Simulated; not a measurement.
# Formation energy of V_N–V_Be in Be₃N₂

A pair of an N vacancy and a Be vacancy (V_N–V_Be) in Be₃N₂ (P6₃/mmc), in a supercell of 120 atoms. The total energies were computed with r²SCAN, at geometries from PBEsol. Zero on the horizontal axis is the valence edge.

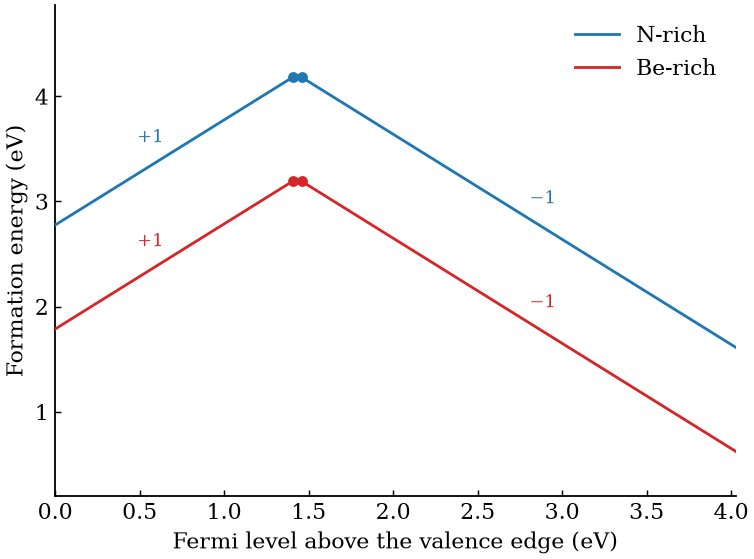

From the valence edge to the conduction edge the lowest charge state goes +1 → 0 → −1. The transition levels are ε(+1/0) = 1.41 eV and ε(0/−1) = 1.46 eV, counted from the valence edge. The range of 0 is narrower than the shift that the finite-size corrections give these levels, so it is uncertain. Going from N-rich to Be-rich conditions lowers all formation energies by 0.99 eV and leaves the transition levels where they are. Compounds other than the host aren't considered in these limits. Charge states from +2 to −1 were run. In charge state +2 carriers would sit in a band of the host, so it is left out. The corrections for finite cell size reach 0.35 eV. The gap is 4.03 eV in r²SCAN, as a rule still less than the measured one. The host's structure is taken as given; whether Be₃N₂ has it at room conditions isn't tested.

Wall times in the study that this comes from, which may hold more runs than are used here, all on 4 threads of Arm Neoverse V1, shared host:

| run | level | formula | atoms | charge | k-mesh | cutoff | wall time |
| --- | --- | --- | --- | --- | --- | --- | --- |
| SCF | r2SCAN | Be71N47 | 118 | -1 | 1×1×1 | 500 eV | 45 s |
| SCF and fields at the nuclei | r2SCAN, spin-polarised | Be71N47 | 118 | -1 | 1×1×1 | 500 eV | 2.2 min |
| SCF and fields at the nuclei | r2SCAN, spin-polarised | Be71N47 | 118 | 0 | 1×1×1 | 500 eV | 2.1 min |
| SCF | r2SCAN | Be71N47 | 118 | +1 | 1×1×1 | 500 eV | 43 s |
| SCF and fields at the nuclei | r2SCAN, spin-polarised | Be71N47 | 118 | +1 | 1×1×1 | 500 eV | 2 min |
| SCF and fields at the nuclei | r2SCAN, spin-polarised | Be71N47 | 118 | +2 | 1×1×1 | 500 eV | 2.3 min |
| SCF | r2SCAN | Be3N2 | 30 | 0 | 2×2×1 | 500 eV | 3.1 s |
| SCF and bands | r2SCAN | Be3N2 | 10 | 0 | 11×11×3 | 500 eV | 4.8 s |
| place-levels (post-processing) | r2SCAN | Be71N47 | 118 | 0 | – | – | 0.58 s |

Each time is that of one step. Some steps read the files of earlier runs, which need not all be listed here.
